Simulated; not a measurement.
## Bands by layer and vacuum level of bilayer ZrS3

Wanted: the bands by layer, the work function or ionisation potential, and valence spectra of bilayer ZrS3.

Calculated with an electronic-structure code; DFT, PBEsol, plane-wave PAW, default files, scalar-relativistic, in the first sound run; inputs show where later runs differ.

## (1) The structure

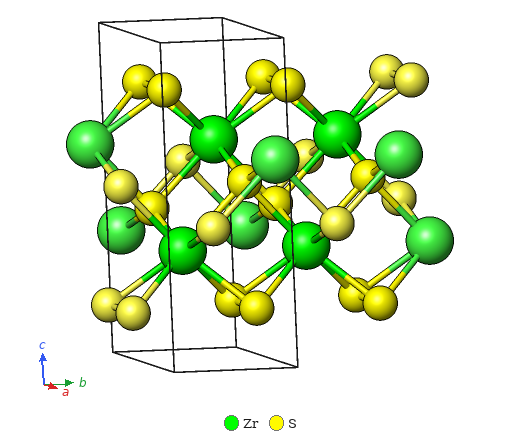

The cell as given, slightly off an axis (zirconium green, sulfur yellow). 1×2×1 cells are drawn. Some periodic images of atoms are drawn too.

## (2) The crystal that the slab is cut from

The crystal itself, as given and without relaxation, is the reference for what the surface changes.

Input file input.yaml:

```yaml
crystal:
  lattice:
    - [5.1784842734, 0.0, 0.0]
    - [0.0, 3.65162466, 0.0]
    - [-1.1882176588, 0.0, 9.120816197]
  atoms:
    - { symbol: Zr, position: [0.71524155, 0.25, 0.34821327] }
    - { symbol: Zr, position: [0.28475845, 0.75, 0.65178673] }
    - { symbol: S, position: [0.47661566, 0.75, 0.17618738] }
    - { symbol: S, position: [0.52338434, 0.25, 0.82381262] }
    - { symbol: S, position: [0.76213642, 0.75, 0.55279375] }
    - { symbol: S, position: [0.23786358, 0.25, 0.44720625] }
    - { symbol: S, position: [0.12573562, 0.25, 0.82409441] }
    - { symbol: S, position: [0.87426438, 0.75, 0.17590559] }
kpoints:
  mp_grid: { grid: [6, 6, 4] }
scf:
  occupations: { method: fermi_dirac, width: 0.02 }
  n_extra_bands: 4
hamiltonian:
  xc: pbesol
  pseudopotentials: { kind: paw }
output:
  forces: true
  stress: true
```

Command:

```bash
dft run input.yaml --threads 4 --pin off --max-ram 14336MiB --backend cpu --events-out ev --progress --plain --runs-dir out
```

Numbers of over 12 decimals in the logs are rounded to 6 here.

Output:

```text
scf.n_extra_bands = 4 over 30 filled bands (N_el = 60.0): the run solves 34 bands
Engine: dft, aarch64-unknown-linux-gnu
Pseudopotentials: kind: paw
Pseudopotential: Zr, paw, valence charge 12, recommended cutoff 420 eV (normal), Zr.paw
Pseudopotential: S, paw, valence charge 6, recommended cutoff 420 eV (normal), S.paw
Functional definition: PBEsol
  exchange = pbesol_x
  correlation = pbesol_c
Crystal: 8 atoms, lattice volume = 172.474 Å³
Basis set: ecut = 420 eV, 3389 PW (Γ), exchange–correlation on 72×50×128 points (8 copies of the dense FFT grid, shifted against one another)
Bands: 34, of which v1, the nominal top of the filled ones, is band 30 counted from 1 (29 counted from 0)
Symmetry: 4 space group operations
Space group: P21/m (ITA 11), of the structure as read, at distance tolerance 5.6e-5 Å
k-points: 56 of 144
Non-local potential: Zr, projectors of the file, l = 0: 3, l = 1: 2, l = 2: 2, l = 3: 2
Non-local potential: S, projectors of the file, l = 0: 2, l = 1: 2, l = 2: 2
PAW form: soft (Blöchl's): semilocal exchange-correlation on the pseudo side does not see the compensation charge
PAW frozen core: Zr, regenerated for the run's functional, and the local potential with it (the file was generated under x = pbe(κ = 0.804, μ = 0.219515), c = pbe(β = 0.066725))
PAW frozen core: S, regenerated for the run's functional, and the local potential with it (the file was generated under x = pbe(κ = 0.804, μ = 0.219515), c = pbe(β = 0.066725))
PAW one-centre angular grid: Zr, 590 points (default); XC on 64 Gauss nodes
PAW one-centre angular grid: S, 110 points (default); XC on 64 Gauss nodes
Initial density: superposition of atomic densities (neutral atoms: chi_scale 0, normalization atom), corrected by the library's trained network
Initial wavefunctions: pseudopotential atomic-orbital guess
Functional: x = pbesol(κ = 0.804, μ = 0.123457), c = pbesol(β = 0.046)
SCF iter   1: F=—  HF=-13576.943932 eV  |F-HF|=—  |Δ(HF+E_count)|=         —  Δρ=7.18e-3  dr2=2.39e-1  ethr=1.77e-3  ⟨swp⟩=6.4  Hψ=8160  notcnv=0
preconditioner: auto → Resta (q_TF=auto, 2.288 Å⁻¹)  ε∞=6.9  [insulator: Δε(μ)=0.988 eV  Ē_g=7.737 eV  σ=0.020 eV  W_gap=1.00  n_scr=40 (ndim 8)  ℏωp=18.8 eV  f_vac=0.023  D(μ)=0.00/eV (n_scr^D=0)  ε∞_Penn≈6.9]
SCF iter   2: F=—  HF=-13576.912196 eV  |F-HF|=—  |Δ(HF+E_count)|=   3.17e-2  Δρ=2.57e-3  dr2=1.32e-2  ethr=3.98e-4  ⟨swp⟩=2.4  Hψ=2620  notcnv=0
SCF iter   3: F=—  HF=-13576.912145 eV  |F-HF|=—  |Δ(HF+E_count)|=   5.09e-5  Δρ=1.31e-3  dr2=3.42e-3  ethr=2.19e-5  ⟨swp⟩=2.3  Hψ=2919  notcnv=0
SCF iter   4: F=—  HF=-13576.912193 eV  |F-HF|=—  |Δ(HF+E_count)|=   4.88e-5  Δρ=2.07e-4  dr2=1.37e-4  ethr=5.70e-6  ⟨swp⟩=2.0  Hψ=3155  notcnv=0
SCF iter   5: F=—  HF=-13576.912203 eV  |F-HF|=—  |Δ(HF+E_count)|=   1.00e-5  Δρ=8.12e-5  dr2=1.29e-5  ethr=2.29e-7  ⟨swp⟩=2.3  Hψ=2851  notcnv=0
SCF iter   6: F=—  HF=-13576.912144 eV  |F-HF|=—  |Δ(HF+E_count)|=   5.97e-5  Δρ=1.88e-5  dr2=9.95e-7  ethr=2.15e-8  ⟨swp⟩=2.0  Hψ=3015  notcnv=0
SCF iter   7: F=-13576.912144 eV  HF=-13576.912144 eV  |F-HF|=5.05e-8  |Δ(HF+E_count)|=   3.62e-7  Δρ=4.94e-6  dr2=7.92e-8  ethr=1.67e-10  ⟨swp⟩=5.0  Hψ=7876  notcnv=0
SCF 1 converged in 7 iterations: F = -13576.912144 eV  dr2 = 7.92e-8
  greatest PAW one-centre occupation: 0.996 electrons in one spin orbital (limit 2), on the Zr atom at site 1 (counted from 0), in its partial waves of l = 0
SCF converged after 7 iterations
Free energy (F): -13576.912144 eV
Harris-Foulkes:  -13576.912144 eV  (|F-HF|=5.05e-8)
Internal energy: -13576.912144 eV  (E = F + TS)
E sigma→0 (E₀):  -13576.912144 eV
Fermi energy:    7.441614 eV
--- Per-component energies (eV) ---
  E_band       = -327.919466
  E_kinetic    = 1305.519488
  E_local      = -3162.183980  (includes V_loc(G=0)·N_el)
  E_nonlocal   = 332.078776
  E_hartree    = 1147.180931
  E_xc         = -898.841490
  E_vxc        = -906.373031  (∫ρ·V_xc dr)
  E_paw        = -9303.848041  (= ΣΔE_a)
  E_vpaw       = -191.318347  (= ΣTr[D̂ρ^β])
  E_aug_tail   = 0.000055  (compensation charges beyond the density's cutoff)
  E_ewald      = -2997.521021
  E_core_change = 0.703137  (= ΣΔE_core)
  E_smearing   = -0.000000  (= −TS)
  E_closure    = -0.000000  (closes the sum)
  Σ components = -13576.912144   (vs F -13576.912144, Δ=0.00e0)
--- Forces (eV/Å), atoms counted from 1 ---
  atom   1  Zr     0.00273264     0.00000000     0.04622119
  atom   2  Zr    -0.00273264     0.00000000    -0.04622119
  atom   3  S     -0.24688902     0.00000000     0.17520407
  atom   4  S      0.24688902     0.00000000    -0.17520407
  atom   5  S     -0.00034095     0.00000000    -0.00172812
  atom   6  S      0.00034095     0.00000000     0.00172812
  atom   7  S     -0.24576656     0.00000000    -0.18829036
  atom   8  S      0.24576656     0.00000000     0.18829036
  max |Σ_I F_I| component: 2.78e-17 eV/Å
--- Stress (GPa, compression-positive) ---
       -1.780547       0.000000       0.025408
        0.000000      -3.029917       0.000000
        0.025409       0.000000      -2.296219
  P = ⅓ Tr σ = -2.3689 GPa (-23.689 kbar)
```

It took 4 s on 4 threads of Arm Neoverse V2, shared host; peak memory 0.62 GiB; 15 s of CPU time.

Reading the cycles: dr2 is the Hartree energy of the density residual (eV), the measure of convergence; HF is the Harris–Foulkes estimate of the energy, which meets the free energy F at convergence.

Numbers from this step:

| Item | Value |
| --- | --- |
| free energy | -13576.9121 eV |
| Fermi energy | 7.442 eV |
| gap by band count | 1.052 eV |
| symmetry operations | 4 |
| pressure | -2.369 GPa |

Forces of up to 0.31 eV/Å remain, so this geometry is not at rest at this level. At -2.4 GPa the cell is away from the equilibrium volume of this level: left free, it would shrink.

## (3) Relaxation

System of this step: ZrS3. The cell holds 16 atoms: 12 S and 4 Zr. Its edges and angles: a = 5.178 Å, b = 3.652 Å, c = 30.033 Å, α = 90.0°, β = 90.0°, γ = 90.0°. It derives from ZrS3. How the cell was made: sheets cut from a layered crystal; 2 sheets. Regions: L1, 2 atoms (2 S); L2, 1 atom (1 Zr); L3, 1 atom (1 S); mid, 4 atoms (4 S); rest, 8 atoms (5 S and 3 Zr). Vacuum lies along c.

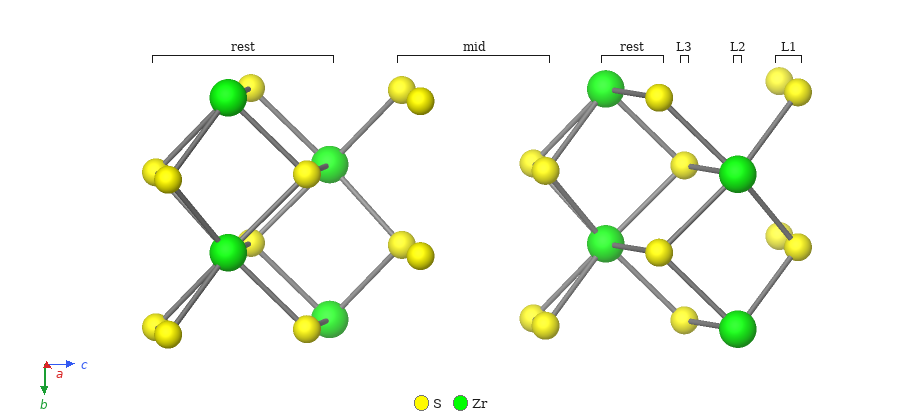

The cell of this step (sulfur yellow, zirconium green). Bonds to atoms that aren't drawn are left out. 1×2×1 cells are drawn.

Levels and vacuum steps follow bond lengths, so the atoms are relaxed first. A dispersion term is on, which sets the spacing of the sheets.

Input file input.yaml:

```yaml
crystal:
  lattice:
    - [5.178484273, 0.0, 0.0]
    - [0.0, 3.65162466, 0.0]
    - [0.0, 0.0, 30.0328272852]
  atoms:
    - { symbol: S, position: [0.70719207, 0.25, 0.750273262] }
    - { symbol: S, position: [0.104905448, 0.25, 0.750187684] }
    - { symbol: Zr, position: [0.905751378, 0.75, 0.6979443] }
    - { symbol: S, position: [0.405843564, 0.75, 0.667880637] }
    - { symbol: S, position: [0.90579807, 0.25, 0.635814253] }
    - { symbol: Zr, position: [0.405890255, 0.25, 0.605750591] }
    - { symbol: S, position: [0.206736185, 0.75, 0.553507207] }
    - { symbol: S, position: [0.604449563, 0.75, 0.553421629] }
    - { symbol: S, position: [0.936644859, 0.25, 0.446578371] }
    - { symbol: S, position: [0.334358237, 0.25, 0.446492793] }
    - { symbol: Zr, position: [0.135204167, 0.75, 0.394249409] }
    - { symbol: S, position: [0.635296352, 0.75, 0.364185747] }
    - { symbol: S, position: [0.135250859, 0.25, 0.332119363] }
    - { symbol: Zr, position: [0.635343044, 0.25, 0.3020557] }
    - { symbol: S, position: [0.436188974, 0.75, 0.249812316] }
    - { symbol: S, position: [0.833902352, 0.75, 0.249726738] }
kpoints:
  mp_grid: { grid: [4, 6, 1] }
scf:
  occupations: { method: fermi_dirac, width: 0.02 }
  n_extra_bands: 13
hamiltonian:
  xc: pbesol
  pseudopotentials: { kind: paw }
  dispersion: d3bj
output:
  forces: true
  write_potential: true
  volumetric_format: []
relax:
  f_tol: 0.03
  max_steps: 45
```

Output:

```text
[...]
Crystal: 16 atoms, lattice volume = 567.917 Å³
Basis set: ecut = 420 eV, 11125 PW (Γ), exchange–correlation on 72×50×432 points (8 copies of the dense FFT grid, shifted against one another)
Bands: 73, of which v1, the nominal top of the filled ones, is band 60 counted from 1 (59 counted from 0)
Symmetry: 4 space group operations
[...]
k-points: 12 of 24
[...]
SCF iter   1: F=—  HF=-27158.180696 eV  |F-HF|=—  |Δ(HF+E_count)|=         —  Δρ=5.52e-3  dr2=5.02e-1  ethr=1.77e-3  ⟨swp⟩=8.3  Hψ=4005  notcnv=0  defer=4
[...]
SCF iter   6: F=-27158.118700 eV  HF=-27158.118711 eV  |F-HF|=1.11e-5  |Δ(HF+E_count)|=   1.33e-5  Δρ=3.12e-5  dr2=1.92e-5  ethr=1.87e-8  ⟨swp⟩=12.8  Hψ=8963  notcnv=0
SCF 1 converged in 6 iterations: F = -27158.118700 eV  dr2 = 1.92e-5
[...]
relax step   1: F+E_penalty+E_count = -27158.11869970 eV  Δ(F+E_penalty+E_count) = +0.000e0 eV  max|allowed force component| = 2.686e-1 eV/Å  Δτ_max = 0.0000 Å  (6 SCF iters, dr2 threshold 2.25e-5 eV, accepted)
[...]
iter 1 solved again at ethr=3.07e-4 eV; its pass at ethr=3.10e-3 eV (dr2=3.68e-1 eV) is discarded
[...]
SCF iter   7: F=-27158.144450 eV  HF=-27158.144450 eV  |F-HF|=7.94e-7  |Δ(HF+E_count)|=   3.83e-6  Δρ=1.79e-5  dr2=3.53e-6  ethr=3.76e-9  ⟨swp⟩=12.2  Hψ=8055  notcnv=0
SCF 2 converged in 7 iterations: F = -27158.144450 eV  dr2 = 3.53e-6
  Residual-converged pass: ⟨swp⟩=1.0  Hψ=924  notcnv=0  max |occ|·‖R‖ = 7.0e-9 eV (tolerance 1.0e-8 eV)  dr2=3.53e-6  dr2_onsite=7.63e-8  max |Δocc| = 6.8e-23
[...]
relax step   2: F+E_penalty+E_count = -27158.14444951 eV  Δ(F+E_penalty+E_count) = -2.575e-2 eV  max|allowed force component| = 2.834e-1 eV/Å  Δτ_max = 0.1947 Å  (7 SCF iters, dr2 threshold 4.51e-6 eV, accepted)
[...]
SCF iter   7: F=-27158.293597 eV  HF=-27158.293597 eV  |F-HF|=1.89e-7  |Δ(HF+E_count)|=   2.01e-6  Δρ=1.12e-5  dr2=1.50e-6  ethr=4.18e-9  ⟨swp⟩=12.0  Hψ=7522  notcnv=0
SCF 3 converged in 7 iterations: F = -27158.293597 eV  dr2 = 1.50e-6
[...]
relax step   3: F+E_penalty+E_count = -27158.29359669 eV  Δ(F+E_penalty+E_count) = -1.491e-1 eV  max|allowed force component| = 9.641e-2 eV/Å  Δτ_max = 0.1911 Å  (7 SCF iters, dr2 threshold 5.02e-6 eV, accepted)
[...]
relax step   4: F+E_penalty+E_count = -27158.32681066 eV  Δ(F+E_penalty+E_count) = -3.321e-2 eV  max|allowed force component| = 1.022e-1 eV/Å  Δτ_max = 0.1234 Å  (8 SCF iters, dr2 threshold 1.08e-6 eV, accepted)
[...]
relax step   5: F+E_penalty+E_count = -27158.32914335 eV  Δ(F+E_penalty+E_count) = -2.333e-3 eV  max|allowed force component| = 8.746e-2 eV/Å  Δτ_max = 0.0503 Å  (6 SCF iters, dr2 threshold 1.21e-6 eV, accepted)
[...]
relax step   6: F+E_penalty+E_count = -27158.33137131 eV  Δ(F+E_penalty+E_count) = -2.228e-3 eV  max|allowed force component| = 5.318e-3 eV/Å  Δτ_max = 0.0165 Å  (5 SCF iters, dr2 threshold 5.60e-6 eV, accepted)
[...]
SCF iter   3: F=-27158.331372 eV  HF=-27158.331372 eV  |F-HF|=1.68e-8  |Δ(HF+E_count)|=   5.23e-8  Δρ=2.95e-6  dr2=6.61e-8  ethr=8.33e-11  ⟨swp⟩=9.2  Hψ=5981  notcnv=0
SCF 7 converged in 3 iterations: F = -27158.331372 eV  dr2 = 6.61e-8
relax step   7: F+E_penalty+E_count = -27158.33137193 eV  Δ(F+E_penalty+E_count) = -6.156e-7 eV  max|allowed force component| = 5.369e-3 eV/Å  Δτ_max = 0.0000 Å  (3 SCF iters, accepted)
NSCF: frozen V_eff on 12 k-points
the band table was solved once a step of the walk had ended and its energy, with any forces and stress, was formed, with the checks that follow a solve (4961 applications of the Hamiltonian). They found nothing against the state; the energy, forces and stress were not computed again (output.eigenvalues in the input reference)
WARN: The output density's exchange-correlation potential varies sharply where the density is thin. Do not read a vacuum level from v_tot or v_xc, or from such a field of the output density. On a cell that repeats whose density bears no net charge and no dipole along the vacuum's axis use v_es (v_loc + v_h of the components); under efield.dipole_correction with no amplitude use v_es + v_field, which holds any externa [...]
SCF converged after 3 iterations
Free energy (F): -27158.331372 eV
[...]
Internal energy: -27158.331372 eV  (E = F + TS)
E sigma→0 (E₀):  -27158.331372 eV
Fermi energy:    2.396153 eV
[...]
--- Forces (eV/Å), atoms counted from 1 ---
  atom   1  S      0.00536896     0.00000000    -0.00265530
  atom   2  S      0.00112880     0.00000000    -0.00024539
  atom   3  Zr    -0.00333569     0.00000000     0.00297110
  atom   4  S      0.00286931     0.00000000     0.00155077
  atom   5  S      0.00123782     0.00000000    -0.00294626
  atom   6  Zr     0.00383613     0.00000000    -0.00044956
  atom   7  S     -0.00102869     0.00000000     0.00155080
  atom   8  S     -0.00393576     0.00000000     0.00169610
  atom   9  S      0.00393576     0.00000000    -0.00169610
  atom  10  S      0.00102869     0.00000000    -0.00155080
  atom  11  Zr    -0.00383613     0.00000000     0.00044956
  atom  12  S     -0.00123782     0.00000000     0.00294626
  atom  13  S     -0.00286931     0.00000000    -0.00155077
  atom  14  Zr     0.00333569     0.00000000    -0.00297110
  atom  15  S     -0.00112880     0.00000000     0.00024539
  atom  16  S     -0.00536896     0.00000000     0.00265530
  max |Σ_I F_I| component: 1.73e-18 eV/Å
--- Band table (eV; the first three rows and the last of 12) ---
  k-point 0: bands = [... 56 lower, 1.5920, 1.6547, 1.7706, 1.8122, 2.9655, 2.9946, 3.5117, 3.5367, ... 9 higher]
  k-point 1: bands = [... 56 lower, 1.3907, 1.3992, 1.4290, 1.4545, 3.6325, 3.6447, 4.1709, 4.2106, ... 9 higher]
  k-point 2: bands = [... 56 lower, 1.0794, 1.1288, 1.1742, 1.1753, 4.5697, 4.6128, 4.7751, 4.8370, ... 9 higher]
  k-point 11: bands = [... 56 lower, 0.8967, 0.8967, 1.0038, 1.0038, 3.5702, 3.5702, 3.6143, 3.6143, ... 9 higher]
--- Relaxed structure (7 steps of the walk, 7 accepted, 0 SCFs on fresh bases) ---
  F+E_penalty+E_count = -27158.33137193 eV   max|allowed force component| = 5.369e-3 eV/Å
  atoms:
    - { symbol: S, position: [0.714916, 0.25, 0.736146] }
    - { symbol: S, position: [0.116313, 0.25, 0.736203] }
    - { symbol: Zr, position: [0.915821, 0.75, 0.685222] }
    - { symbol: S, position: [0.416293, 0.75, 0.657602] }
    - { symbol: S, position: [0.915843, 0.25, 0.624048] }
    - { symbol: Zr, position: [0.416542, 0.25, 0.596468] }
    - { symbol: S, position: [0.211074, 0.75, 0.546844] }
    - { symbol: S, position: [0.611624, 0.75, 0.544728] }
    - { symbol: S, position: [0.929470, 0.25, 0.455272] }
    - { symbol: S, position: [0.330020, 0.25, 0.453156] }
    - { symbol: Zr, position: [0.124552, 0.75, 0.403532] }
    - { symbol: S, position: [0.625252, 0.75, 0.375952] }
    - { symbol: S, position: [0.124801, 0.25, 0.342398] }
    - { symbol: Zr, position: [0.625274, 0.25, 0.314778] }
    - { symbol: S, position: [0.424781, 0.75, 0.263797] }
    - { symbol: S, position: [0.826179, 0.75, 0.263854] }
```

Run time: 45 s. Hardware: 4 threads; peak memory 1.5 GiB; 2.9 min of CPU time.

The steps of the relaxation:

```csv
step,energy less that of the first step (eV),largest force component (eV/Å)
1,0.0000,0.2686
2,-0.0258,0.2834
3,-0.1749,0.0964
4,-0.2081,0.1022
5,-0.2104,0.0875
6,-0.2127,0.0053
7,-0.2127,0.0054
```

The run keeps the 4 symmetry operations that it works with, so distortions that break them were not tested.

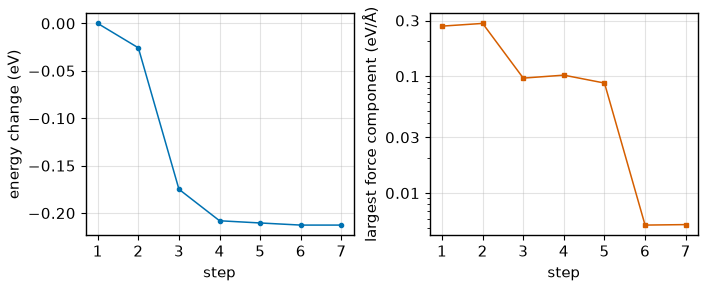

Energy and largest force along the relaxation.

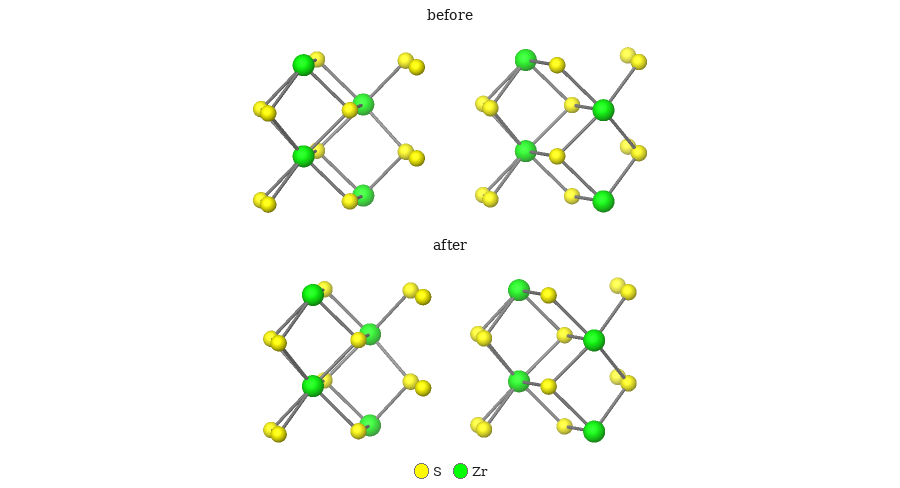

The structure before and after the relaxation, drawn at the same scale. Bonds to atoms that aren't drawn are left out.

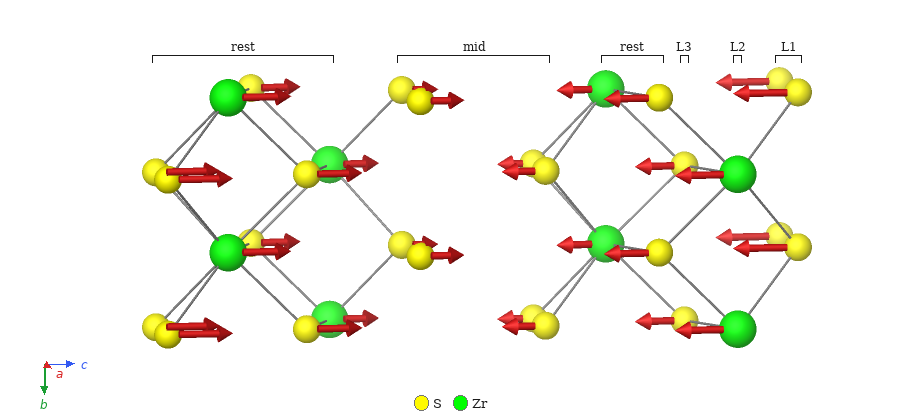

Displacements in the relaxation, exaggerated; the longest in the cell stands for 0.43 Å. Bonds to atoms that aren't drawn are left out. 1×2×1 cells are drawn.

The atoms that moved most (Å):

```csv
atom,dx,dy,dz,length
S1,0.040,0.000,-0.424,0.426
S16,-0.040,0.000,0.424,0.426
S2,0.059,0.000,-0.420,0.424
S15,-0.059,0.000,0.420,0.424
Zr3,0.052,0.000,-0.382,0.386
Zr14,-0.052,0.000,0.382,0.386
S5,0.052,0.000,-0.353,0.357
S12,-0.052,0.000,0.353,0.357
```

A gap read on the k-mesh alone can miss the band edges.

This step gave:

```
free energy                                                         : -27158.3314 eV
Fermi energy                                                        : 2.396 eV
gap on the k-mesh                                                   : 1.153 eV
ionisation potential, upper face                                    : 6.031 eV
upper vacuum level less the lowest empty level (Kohn–Sham affinity) : 4.878 eV
ionisation potential, lower face                                    : 6.031 eV
```

The relaxation ends 13 meV an atom lower, with a largest force component of 0.0054 eV/Å.

[end of part 1 of 3]

[Logs are printed without paths, hosts, clocks, repeated set-up lines and the standing remarks that a program may print on its own settings, such as how far it seeks lower states.]

[Hosts, paths, dates, database ids (printed as entryN), source tags and the programs' standing remarks are cut or masked in the printed files.]

[Maps of the electrostatic potential energy from the program leave out the sawtooth potential of an applied field or a dipole correction, so their vacuum need not be flat; work functions include it.]
